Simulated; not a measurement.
## Surface bands of Fe(111), 13 layers

Aim: the slab bands of Fe(111), 13 layers, with their weight on the outer layers.

Program: an electronic-structure code. Level of theory: plane-wave DFT, r2SCAN, built-in PAW. Results are calculated unless marked as measured.

**What experiment says.**

For Fe (clean (111) face, a compiled value), “Anisotropic work function of elemental crystals” (2019, arxiv:1902.07811) quotes earlier work: work function (clean (111) face, a compiled value) 4.81 eV.

### 1. The structure

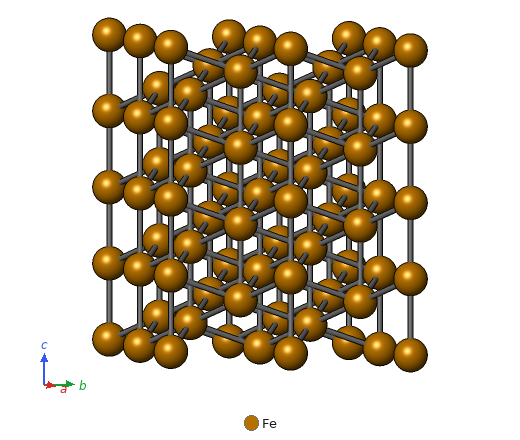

The starting structure, seen from the side, with the c axis up (iron orange). 2×2×1 cells are drawn. Some periodic images of atoms are drawn too.

The cell holds 13 atoms: 13 Fe. Its edges and angles: a = 4.059 Å, b = 4.059 Å, c = 27.942 Å, α = 90.0°, β = 90.0°, γ = 60.0°. Vacuum lies along c.

### 2. Relaxation

The structure is relaxed first, because levels and dipoles at a surface follow the positions of the outer atoms.

Input file input.yaml:

```yaml
crystal:
  lattice:
    - [4.058792924, 0.0, 0.0]
    - [2.029396462, 3.5150177809, 0.0]
    - [0.0, 0.0, 27.9419716354]
  atoms:
    - { symbol: Fe, position: [0.0, 0.0, 0.3220960968], spin: 2.5 }
    - { symbol: Fe, position: [0.3333333333, 0.3333333333, 0.3517467473], spin: 2.5 }
    - { symbol: Fe, position: [0.6666666667, 0.6666666667, 0.3813973979], spin: 2.5 }
    - { symbol: Fe, position: [0.0, 0.0, 0.4110480484], spin: 2.5 }
    - { symbol: Fe, position: [0.3333333333, 0.3333333333, 0.4406986989], spin: 2.5 }
    - { symbol: Fe, position: [0.6666666667, 0.6666666667, 0.4703493495], spin: 2.5 }
    - { symbol: Fe, position: [0.0, 0.0, 0.5], spin: 2.5 }
    - { symbol: Fe, position: [0.3333333333, 0.3333333333, 0.5296506505], spin: 2.5 }
    - { symbol: Fe, position: [0.6666666667, 0.6666666667, 0.5593013011], spin: 2.5 }
    - { symbol: Fe, position: [0.0, 0.0, 0.5889519516], spin: 2.5 }
    - { symbol: Fe, position: [0.3333333333, 0.3333333333, 0.6186026021], spin: 2.5 }
    - { symbol: Fe, position: [0.6666666667, 0.6666666667, 0.6482532527], spin: 2.5 }
    - { symbol: Fe, position: [0.0, 0.0, 0.6779039032], spin: 2.5 }
magnetization:
  spin_polarized: true
kpoints:
  mp_grid: { grid: [12, 12, 1] }
hamiltonian:
  xc: r2scan
scf:
  occupations: { method: fermi_dirac, width: 0.1 }
  convergence: { dr2_threshold: 1.0e-08 }
efield:
  axis: 3
  dipole_correction: true
  ramp_position: 0.97
  ramp_width: 0.06
relax:
  f_tol: 0.01
  max_steps: 60
  constraints: [{ sites: [3, 4, 5, 6, 7, 8, 9] }]
output:
  write_potential: true
  write_density: true
  volumetric_format: npy
```

Launch:

```console
$ dft run input.yaml --threads 4 --pin off --max-ram 12288MiB --backend cpu --events-out ev --progress --plain --runs-dir out
```

Numbers of over 12 decimals in the logs are rounded to 6 here.

What it wrote:

```text
Engine: dft, aarch64-unknown-linux-gnu
Pseudopotentials: kind: paw
Pseudopotential: Fe, paw, valence charge 16, recommended cutoff 500 eV (meta_gga), Fe.paw
Functional definition: r2SCAN
  parameter k0 = 0.174
  parameter k1 = 0.065
  parameter a1 = 4.9479
  exchange = r2scan_x(k0 = k0, k1 = k1, a1 = a1)
  correlation = r2scan_c
Crystal: 13 atoms, lattice volume = 398.641 Å³
Basis set: ecut = 500 eV, 10211 PW (Γ), exchange–correlation on 120×120×864 points (64 copies of the dense FFT grid, shifted against one another)
Bands: 145, of which v1, the nominal top of the filled ones, is band 104 counted from 1 (103 counted from 0)
Symmetry: 6 space group operations
k-points: 19 of 144 (time reversal used)
Non-local potential: Fe, projectors of the file, l = 0: 3, l = 1: 2, l = 2: 3, l = 3: 1
PAW form: soft (Blöchl's): semilocal exchange-correlation on the pseudo side does not see the compensation charge
PAW frozen core: Fe, regenerated for the run's functional (the file was generated under x = pbe(κ = 0.804, μ = 0.219515), c = pbe(β = 0.066725))
PAW one-centre angular grid: Fe, 590 points (default); XC on 160 Gauss nodes
Initial density: superposition of atomic densities (neutral atoms: chi_scale 0, normalization atom)
Starting moments: Σ|m| = 32.5 μB on 13 of 13 sites
Initial wavefunctions: pseudopotential atomic-orbital guess
Functional: x = r2scan, c = r2scan; τ floored in thin density (d = 2e-4 eV/Å³)
SCF iter   1: F=—  HF=-58305.751754 eV  |F-HF|=—  |Δ(HF+E_count)|=         —  Δρ=5.90e-2 (↑1.97e-2 ↓5.90e-2)  dr2=3.79e1  dr2_τ=1.09e-1  dr2_m=4.78e0  M=34.045 μB ∫|m|=34.742 μB  β_m=1.00  ethr=3.10e-3  p=0.000 e·Å  D=4.00e-13 V/Å  ΔV_dip=-0.00 eV  dr2_dipole=8.44e-9  V_vac-E_F(+/−)=7.78/7.78 eV  ⟨swp⟩=8.8  Hψ=26849  notcnv=0  defer=289
Mixer restart at iter 1: flushing history
efield: sawtooth ramp at fractional position 0.9700 (set: `efield.ramp_position`, or a place that a band, a saddle search or an elastic batch's reference lends), width 0.0600; the density the first Hamiltonian is built on has a dipole p = 0.000 e·Å; the dipole correction subtracts the counter field D = 4.00e-13 V/Å, which shifts the + side's vacuum level by -0.00 eV against the − side's; the planar-averaged density in the ramp window peaks in size at 8.5e-6 e/Å³
preconditioner: auto → LDOS  [metal: Δε(μ)=0.002 eV  Ē_g=7.088 eV  σ=0.100 eV  W_gap=0.01  n_scr=110 (ndim 8)  ℏωp=19.0 eV  f_vac=0.547  D(μ)=14.13/eV (n_scr^D=112)]
spin=Collinear: LDOS preconditioning applied to the charge; magnetization (m = ρ↑ − ρ↓) channel mixes plain (no charge-response kernel on spin).
SCF iter   2: F=—  HF=-58302.417386 eV  |F-HF|=—  |Δ(HF+E_count)|=    3.33e0  Δρ=1.87e-2 (↑1.87e-2 ↓1.39e-2)  dr2=7.39e0  dr2_τ=4.47e-2  dr2_m=6.29e-1  M=34.514 μB ∫|m|=36.556 μB  β_m=1.00  ethr=3.10e-3  p=-0.000 e·Å  D=-5.55e-6 V/Å  ΔV_dip=0.00 eV  dr2_dipole=2.06e-8  V_vac-E_F(+/−)=5.81/5.81 eV  ⟨swp⟩=3.0  Hψ=12008  notcnv=0  defer=567  κ⁻¹=1.0e0(r=1)
SCF iter   3: F=—  HF=-58306.540516 eV  |F-HF|=—  |Δ(HF+E_count)|=    4.12e0  Δρ=5.94e-3 (↑5.94e-3 ↓5.36e-3)  dr2=8.92e-1  dr2_τ=1.70e-2  dr2_m=9.57e-3  M=34.841 μB ∫|m|=37.751 μB  β_m=1.00  ethr=3.10e-3  p=-0.000 e·Å  D=-3.86e-6 V/Å  ΔV_dip=0.00 eV  dr2_dipole=5.54e-9  V_vac-E_F(+/−)=4.52/4.52 eV  ⟨swp⟩=2.7  Hψ=8128  notcnv=0  defer=554  κ⁻¹=1.0e-1(r=2)
SCF iter   4: F=—  HF=-58309.674827 eV  |F-HF|=—  |Δ(HF+E_count)|=    3.13e0  Δρ=4.48e-3 (↑4.48e-3 ↓2.69e-3)  dr2=7.73e-2  dr2_τ=1.11e-3  dr2_m=1.43e-2  M=35.299 μB ∫|m|=38.533 μB  β_m=1.00  ethr=4.29e-4  p=-0.000 e·Å  D=-1.47e-6 V/Å  ΔV_dip=0.00 eV  dr2_dipole=1.05e-9  V_vac-E_F(+/−)=3.89/3.89 eV  ⟨swp⟩=2.9  Hψ=10373  notcnv=0  defer=582  κ⁻¹=8.0e-3(r=3)
SCF iter   5: F=—  HF=-58310.947696 eV  |F-HF|=—  |Δ(HF+E_count)|=         —  Δρ=7.36e-3 (↑7.36e-3 ↓5.81e-3)  dr2=4.73e-2  dr2_τ=2.00e-3  dr2_m=1.45e-1  M=36.272 μB ∫|m|=39.594 μB  β_m=1.00  ethr=3.72e-5  p=-0.000 e·Å  D=-6.43e-7 V/Å  ΔV_dip=0.00 eV  dr2_dipole=3.17e-9  V_vac-E_F(+/−)=3.74/3.74 eV  ⟨swp⟩=2.6  Hψ=10827  notcnv=0  defer=582  κ⁻¹=8.0e-3(r=3)
SCF iter   6: F=—  HF=-58310.801141 eV  |F-HF|=—  |Δ(HF+E_count)|=   1.47e-1  Δρ=3.36e-3 (↑3.36e-3 ↓2.04e-3)  dr2=3.88e-2  dr2_τ=5.40e-4  dr2_m=1.38e-2  M=36.342 μB ∫|m|=39.726 μB  β_m=1.00  ethr=2.27e-5  p=-0.000 e·Å  D=-1.83e-6 V/Å  ΔV_dip=0.00 eV  dr2_dipole=6.91e-11  V_vac-E_F(+/−)=3.76/3.76 eV  ⟨swp⟩=2.1  Hψ=7855  notcnv=0  defer=577  κ⁻¹=1.0e-3(r=4)
SCF iter   7: F=—  HF=-58311.257457 eV  |F-HF|=—  |Δ(HF+E_count)|=   4.56e-1  Δρ=1.22e-3 (↑1.14e-3 ↓1.22e-3)  dr2=8.96e-3  dr2_τ=2.63e-4  dr2_m=6.52e-4  M=36.343 μB ∫|m|=39.819 μB  β_m=1.00  ethr=1.87e-5  p=-0.000 e·Å  D=-1.28e-6 V/Å  ΔV_dip=0.00 eV  dr2_dipole=5.72e-10  V_vac-E_F(+/−)=3.79/3.79 eV  ⟨swp⟩=2.4  Hψ=10539  notcnv=0  defer=580  κ⁻¹=1.2e-4(r=5)
SCF iter   8: F=—  HF=-58311.491486 eV  |F-HF|=—  |Δ(HF+E_count)|=   2.34e-1  Δρ=8.15e-4 (↑7.95e-4 ↓8.15e-4)  dr2=4.59e-3  dr2_τ=1.07e-4  dr2_m=1.85e-4  M=36.295 μB ∫|m|=39.857 μB  β_m=1.00  ethr=4.31e-6  p=-0.000 e·Å  D=-1.22e-6 V/Å  ΔV_dip=0.00 eV  dr2_dipole=1.93e-12  V_vac-E_F(+/−)=3.75/3.75 eV  ⟨swp⟩=2.6  Hψ=11044  notcnv=0  defer=575  κ⁻¹=4.3e-5(r=6)
SCF iter   9: F=—  HF=-58311.604073 eV  |F-HF|=—  |Δ(HF+E_count)|=   1.13e-1  Δρ=3.67e-4 (↑3.24e-4 ↓3.67e-4)  dr2=1.95e-3  dr2_τ=1.11e-5  dr2_m=1.21e-4  M=36.246 μB ∫|m|=39.893 μB  β_m=1.00  ethr=2.21e-6  p=-0.000 e·Å  D=-3.56e-7 V/Å  ΔV_dip=0.00 eV  dr2_dipole=4.34e-12  V_vac-E_F(+/−)=3.72/3.72 eV  ⟨swp⟩=2.9  Hψ=11432  notcnv=0  defer=611  κ⁻¹=1.3e-5(r=7)
SCF iter  10: F=—  HF=-58311.605589 eV  |F-HF|=—  |Δ(HF+E_count)|=   1.52e-3  Δρ=2.46e-4 (↑1.98e-4 ↓2.46e-4)  dr2=3.87e-4  dr2_τ=4.95e-6  dr2_m=3.79e-5  M=36.240 μB ∫|m|=39.902 μB  β_m=1.00  ethr=9.38e-7  p=-0.000 e·Å  D=-8.73e-8 V/Å  ΔV_dip=0.00 eV  dr2_dipole=9.26e-12  V_vac-E_F(+/−)=3.70/3.70 eV  ⟨swp⟩=2.0  Hψ=9730  notcnv=0  defer=611  κ⁻¹=3.0e-6(r=8)
SCF iter  11: F=—  HF=-58311.606144 eV  |F-HF|=—  |Δ(HF+E_count)|=   5.56e-4  Δρ=1.32e-4 (↑1.32e-4 ↓1.22e-4)  dr2=1.03e-4  dr2_τ=1.14e-6  dr2_m=1.84e-5  M=36.246 μB ∫|m|=39.893 μB  β_m=1.00  ethr=1.86e-7  p=0.000 e·Å  D=6.51e-8 V/Å  ΔV_dip=-0.00 eV  dr2_dipole=3.62e-12  V_vac-E_F(+/−)=3.69/3.69 eV  ⟨swp⟩=2.5  Hψ=10082  notcnv=0  defer=611  κ⁻¹=7.5e-6(r=8)
[...]
spin=Collinear: LDOS preconditioning applied to the charge; magnetization (m = ρ↑ − ρ↓) channel mixes plain (no charge-response kernel on spin).
iter 2 met the thresholds in force, and the SCF goes on: an eigenvalue changes by 7.08 meV, over its tolerance of 3.16 meV (output.eigenvalues, Limitations)
SCF iter   2: F=-58311.851675 eV  HF=-58311.851675 eV  |F-HF|=8.66e-10  |Δ(HF+E_count)|=   1.31e-9  Δρ=7.42e-7 (↑1.63e-7 ↓7.42e-7)  dr2=3.81e-9  dr2_τ=2.09e-11  dr2_m=4.18e-10  M=35.951 μB ∫|m|=39.585 μB  β_m=1.00  ethr=1.00e-12  p=0.000 e·Å  D=3.75e-11 V/Å  ΔV_dip=-0.00 eV  dr2_dipole=1.51e-16  V_vac-E_F(+/−)=3.78/3.78 eV  ⟨swp⟩=6.6  Hψ=28979  notcnv=0  κ⁻¹=1.0e0(r=1)
iter 3 met the thresholds in force, and the SCF goes on: an eigenvalue changes by 6.64 meV, over its tolerance of 3.16 meV (output.eigenvalues, Limitations)
SCF iter   3: F=-58311.851675 eV  HF=-58311.851675 eV  |F-HF|=4.58e-10  |Δ(HF+E_count)|=  6.77e-10  Δρ=6.64e-7 (↑1.32e-7 ↓6.64e-7)  dr2=2.70e-9  dr2_τ=1.46e-11  dr2_m=3.75e-10  M=35.951 μB ∫|m|=39.585 μB  β_m=1.00  ethr=1.00e-12  p=0.000 e·Å  D=3.05e-11 V/Å  ΔV_dip=-0.00 eV  dr2_dipole=1.60e-16  V_vac-E_F(+/−)=3.78/3.78 eV  ⟨swp⟩=5.3  Hψ=25495  notcnv=0
Mixer restart at iter 3: flushing history
SCF iter   4: F=-58311.851675 eV  HF=-58311.851675 eV  |F-HF|=2.24e-8  |Δ(HF+E_count)|=   3.01e-9  Δρ=4.90e-7 (↑2.06e-7 ↓4.90e-7)  dr2=2.37e-8  dr2_τ=1.08e-11  dr2_m=1.59e-10  M=35.951 μB ∫|m|=39.585 μB  β_m=1.00  ethr=1.00e-12  p=-0.000 e·Å  D=-5.56e-9 V/Å  ΔV_dip=0.00 eV  dr2_dipole=1.05e-13  V_vac-E_F(+/−)=3.78/3.78 eV  ⟨swp⟩=2.2  Hψ=8539  notcnv=0  κ⁻¹=1.0e0(r=1)
SCF iter   5: F=-58311.851675 eV  HF=-58311.851675 eV  |F-HF|=2.04e-10  |Δ(HF+E_count)|=   1.46e-9  Δρ=2.38e-7 (↑7.18e-8 ↓2.38e-7)  dr2=5.32e-10  dr2_τ=1.67e-12  dr2_m=3.59e-11  M=35.951 μB ∫|m|=39.585 μB  β_m=1.00  ethr=1.00e-12  p=0.000 e·Å  D=1.77e-8 V/Å  ΔV_dip=-0.00 eV  dr2_dipole=1.31e-12  V_vac-E_F(+/−)=3.78/3.78 eV  ⟨swp⟩=2.0  Hψ=7269  notcnv=0  κ⁻¹=6.8e-3(r=2)
SCF iter   6: F=-58311.851675 eV  HF=-58311.851675 eV  |F-HF|=1.07e-8  |Δ(HF+E_count)|=  4.80e-10  Δρ=8.93e-7 (↑6.67e-8 ↓8.93e-7)  dr2=9.67e-9  dr2_τ=2.66e-11  dr2_m=6.87e-10  M=35.951 μB ∫|m|=39.585 μB  ethr=1.00e-12  p=-0.000 e·Å  D=-2.02e-7 V/Å  ΔV_dip=0.00 eV  dr2_dipole=1.41e-9  V_vac-E_F(+/−)=3.78/3.78 eV  ⟨swp⟩=8.4  Hψ=31785  notcnv=0
SCF 6 converged in 6 iterations: F = -58311.851675 eV  dr2 = 9.67e-9
NSCF: frozen V_eff on 19 k-points
the band table was solved once a step of the walk had ended and its energy, with any forces and stress, was formed, with the checks that follow a solve (16073 applications of the Hamiltonian). They found nothing against the state; the energy, forces and stress were not computed again (output.eigenvalues in the input reference)
WARN: The output density's exchange-correlation potential varies sharply where the density is thin. Do not read a vacuum level from v_tot or v_xc, or from such a field of the output density. On a cell that repeats whose density bears no net charge and no dipole along the vacuum's axis use v_es (v_loc + v_h of the components); under efield.dipole_correction with no amplitude use v_es + v_field, which holds any externa [...]
SCF converged after 6 iterations
Stability not checked: this state was not tested for a lower state beside it, because the mixer in use, unlike msr1, does not test its closes by its own steps (another_mixer; see scf.mixing.algorithm and scf.lower_state_search)
an eigenvalue changed by more than its tolerance at an iteration that met the thresholds in force, so the SCF went on 2 times, its first undamped step at iteration 3: the last check found none over its tolerance
Magnetization: 35.9513 μB (121.9757 up, 86.0243 down)
Absolute magnetization: 39.5933 μB (∫|ρ↑−ρ↓|, with the PAW one-centre terms)
Spin contamination: 1.4351 ħ² per cell (⟨S²⟩ above its minimum at these occupations)
Per-site moments (μB) at R_I (Å): [(3.052167, 0.970720), (2.763201, 0.996545), (2.874908, 1.002857), (2.799735, 0.970720), (2.756049, 0.996545), (2.844722, 1.025266), (2.813164, 1.025266), (2.844723, 1.025266), (2.756050, 0.996545), (2.799736, 0.970720), (2.874910, 1.002857), (2.763204, 0.996545), (3.052172, 0.970720)]
Free energy (F): -58311.851675 eV
Harris-Foulkes:  -58311.851675 eV  (|F-HF|=1.07e-8)
Internal energy: -58311.484532 eV  (E = F + TS)
E sigma→0 (E₀):  -58311.668104 eV
Entropy (-TS):   -0.367142 eV (-28.242 meV/atom)
Fermi energy:    4.597178 eV
Dipole field:    D = 0.000036 V/Å  (p = 0.000078 e·Å, saw-weighted, corrected)
Work function:   Φ+ = 3.7840 eV   Φ− = 3.7850 eV
Levels:          The Fermi level and band energies are counted from a zero that moves with the ramp; work functions are not
--- Per-component energies (eV) ---
  E_band       = -5932.671154
  E_kinetic    = 4525.094029
  E_local      = -515264.194989  (includes V_loc(G=0)·N_el)
  E_nonlocal   = 2919.435991
  E_hartree    = 254051.748860
  E_xc         = -1458.432104
  E_vxc        = -2166.605037  (∫ρ·V_xc dr)
  E_paw        = -17943.034071  (= ΣΔE_a)
  E_vpaw       = -4207.065523  (= ΣTr[D̂ρ^β])
  E_aug_tail   = 0.003363  (compensation charges beyond the density's cutoff)
  E_vtau       = 157.133301  (kinetic-family band-sum trace: ∫τ·v_τ [+ j·A + Jᵃ·Aᵃ] dr)
  E_efield     = 0.000000  (sawtooth field / dipole correction)
  E_vefield    = 0.000000  (∫n·V_field dr)
  E_ewald      = 214861.657563
  E_core_change = -3.763174  (= ΣΔE_core)
  E_smearing   = -0.367142  (= −TS)
  E_closure    = -0.000000  (closes the sum)
  Σ components = -58311.851675   (vs F -58311.851675, Δ=0.00e0)
--- Forces (eV/Å), atoms counted from 1 ---
  atom   1  Fe     0.00000000     0.00000000     0.00023260
  atom   2  Fe     0.00000000     0.00000000    -0.00115647
  atom   3  Fe    -0.00000000     0.00000000     0.00079406
  atom   4  Fe     0.00000000     0.00000000     0.01479637
  atom   5  Fe     0.00000000     0.00000000     0.17412338
  atom   6  Fe     0.00000000    -0.00000000    -0.03003512
  atom   7  Fe    -0.00000000    -0.00000000    -0.00000288
  atom   8  Fe     0.00000000     0.00000000     0.03003140
  atom   9  Fe    -0.00000000    -0.00000000    -0.17413080
  atom  10  Fe     0.00000000    -0.00000000    -0.01480446
  atom  11  Fe     0.00000000    -0.00000000    -0.00079863
  atom  12  Fe     0.00000000    -0.00000000     0.00115243
  atom  13  Fe     0.00000000    -0.00000000    -0.00022244
  max |Σ_I F_I| component: 2.06e-5 eV/Å
--- Band table (eV; the first three rows and the last of 38) ---
  k-point 0 ↑: bands = [... 100 lower, 2.6389, 2.6495, 2.6495, 2.7367, 2.7367, 2.8166, 2.8166, 2.8346, ... 37 higher]
  k-point 1 ↑: bands = [... 100 lower, 2.6393, 2.6411, 2.6711, 2.7413, 2.7669, 2.8140, 2.8221, 2.8344, ... 37 higher]
  k-point 2 ↑: bands = [... 100 lower, 2.5967, 2.6369, 2.6833, 2.7446, 2.7830, 2.7904, 2.8175, 2.8192, ... 37 higher]
  k-point 18 ↓: bands = [... 100 lower, 6.3367, 6.4389, 6.4600, 6.6114, 6.6114, 6.6940, 6.7864, 6.7864, ... 37 higher]
--- Relaxed structure (5 steps of the walk, 5 accepted, 0 SCFs on fresh bases) ---
  F+E_penalty+E_count = -58311.85167472 eV   max|allowed force component| = 1.158e-3 eV/Å
  atoms:
    - { symbol: Fe, position: [4.176549428116633e-18, 0, 0.326828] }
    - { symbol: Fe, position: [0.333333, 0.333333, 0.354239] }
    - { symbol: Fe, position: [0.666667, 0.666667, 0.377413] }
    - { symbol: Fe, position: [0.0, 0.0, 0.411048] }
    - { symbol: Fe, position: [0.333333, 0.333333, 0.440699] }
    - { symbol: Fe, position: [0.666667, 0.666667, 0.470349] }
    - { symbol: Fe, position: [0.0, 0.0, 0.5] }
    - { symbol: Fe, position: [0.333333, 0.333333, 0.5296506505] }
    - { symbol: Fe, position: [0.666667, 0.666667, 0.559301] }
    - { symbol: Fe, position: [0.0, 0.0, 0.5889519516] }
    - { symbol: Fe, position: [0.333333, 0.333333, 0.622587] }
    - { symbol: Fe, position: [0.666667, 0.666667, 0.645761] }
    - { symbol: Fe, position: [-4.176549389783795e-18, 0, 0.673172] }
```

Elapsed: 21 min, on 4 threads of Arm Neoverse V2, shared host; peak memory 4.2 GiB.

Step by step:

```csv
step,energy less that of the first step (eV),largest force component (eV/Å)
1,0.0000,0.9728
2,-0.1760,0.5488
3,-0.2426,0.1363
4,-0.2451,0.0189
5,-0.2452,0.0012
```

The run keeps the 6 symmetry operations that it works with, so distortions that break them were not tested.

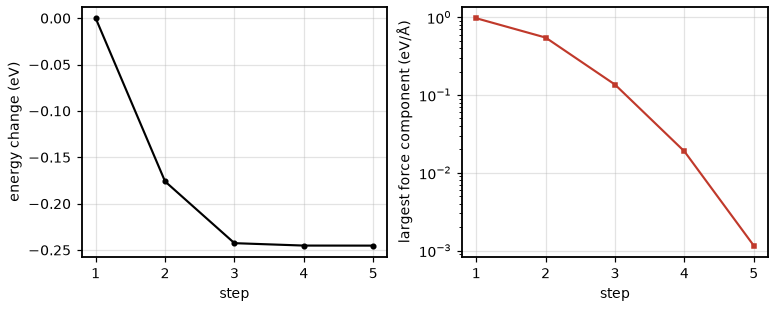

Energy and largest force along the relaxation.

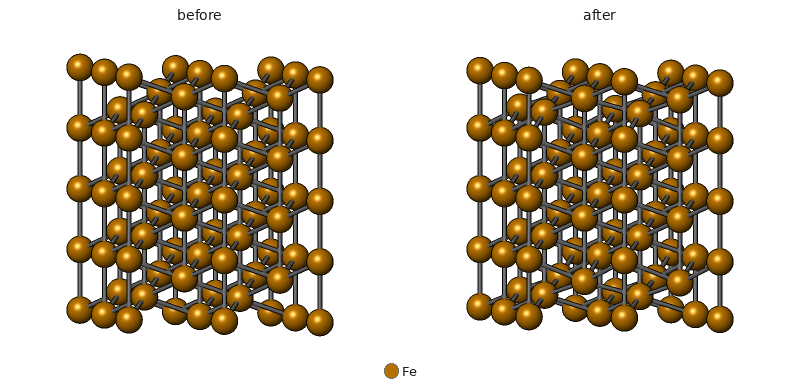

Before and after, at one scale.

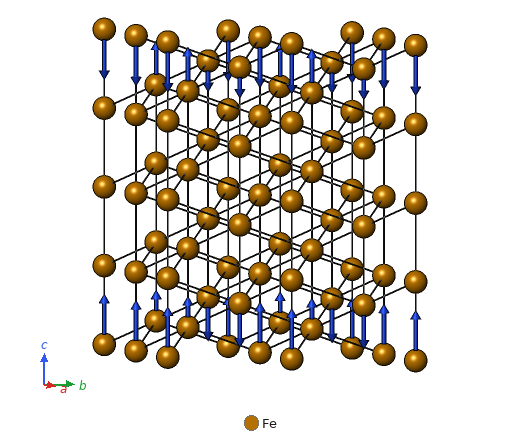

Displacements in the relaxation, exaggerated; the longest in the cell stands for 0.13 Å. 2×2×1 cells are drawn. Some periodic images of atoms are drawn too.

The atoms that moved most (Å):

```csv
atom,dx,dy,dz,length
Fe1,0.000,0.000,0.132,0.132
Fe13,0.000,0.000,-0.132,0.132
Fe11,0.000,0.000,0.111,0.111
Fe3,0.000,0.000,-0.111,0.111
Fe2,0.000,0.000,0.070,0.070
Fe12,0.000,0.000,-0.070,0.070
```

Final coordinates:

```cif
data_structure
_symmetry_space_group_name_H-M 'P 1'
_symmetry_Int_Tables_number 1
_cell_length_a 4.0588
_cell_length_b 4.0588
_cell_length_c 27.9420
_cell_angle_alpha 90.000
_cell_angle_beta 90.000
_cell_angle_gamma 60.000
_cell_volume 398.64
loop_
_atom_site_label
_atom_site_type_symbol
_atom_site_fract_x
_atom_site_fract_y
_atom_site_fract_z
_atom_site_occupancy
Fe1 Fe 0.00000 0.00000 0.32683 1
Fe2 Fe 0.33333 0.33333 0.35424 1
Fe3 Fe 0.66667 0.66667 0.37741 1
Fe4 Fe 0.00000 0.00000 0.41105 1
Fe5 Fe 0.33333 0.33333 0.44070 1
Fe6 Fe 0.66667 0.66667 0.47035 1
Fe7 Fe 0.00000 0.00000 0.50000 1
Fe8 Fe 0.33333 0.33333 0.52965 1
Fe9 Fe 0.66667 0.66667 0.55930 1
Fe10 Fe 0.00000 0.00000 0.58895 1
Fe11 Fe 0.33333 0.33333 0.62259 1
Fe12 Fe 0.66667 0.66667 0.64576 1
Fe13 Fe 0.00000 0.00000 0.67317 1
```

Numbers from this step:

- energy at zero smearing: -58311.6681 eV
- total moment: 35.95 μB
- work function, upper face: 3.784 eV

Site moment by atom:

```csv
atom,site moment (μB)
Fe1,3.05
Fe2,2.76
Fe3,2.87
Fe4,2.80
Fe5,2.76
Fe6,2.84
Fe7,2.81
Fe8,2.84
Fe9,2.76
Fe10,2.80
Fe11,2.87
Fe12,2.76
Fe13,3.05
```

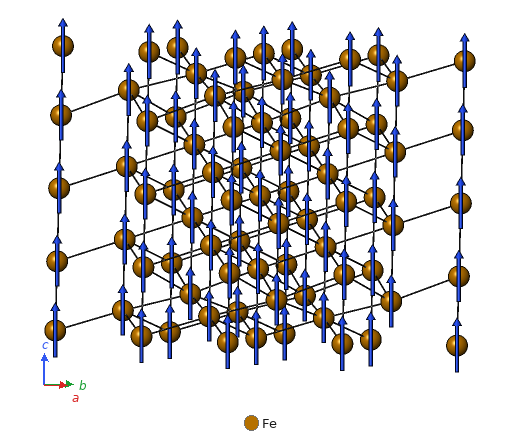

Site moment as arrows, the longest 3.05 μB. Up and down stand for the sign. Arrows give size and sign along the axis of quantisation, drawn up and down the page. 2×2×1 cells are drawn. Some periodic images of atoms are drawn too.

The relaxation took 5 steps and lowered the energy by 0.25 eV; the largest force on the free atoms ends at 0.0012 eV/Å.

The work function of the upper face is 3.78 eV.

[end of part 1 of 3]

[Logs are printed without paths, hosts, clocks, repeated set-up lines and the standing remarks that a program may print on its own settings, such as how far it seeks lower states.]

[Hosts, paths, dates, database ids (printed as entryN), source tags and the programs' standing remarks are cut or masked in the printed files.]

[Maps of the electrostatic potential energy from the program leave out the sawtooth potential of an applied field or a dipole correction, so their vacuum need not be flat; planar profiles and work functions include it.]
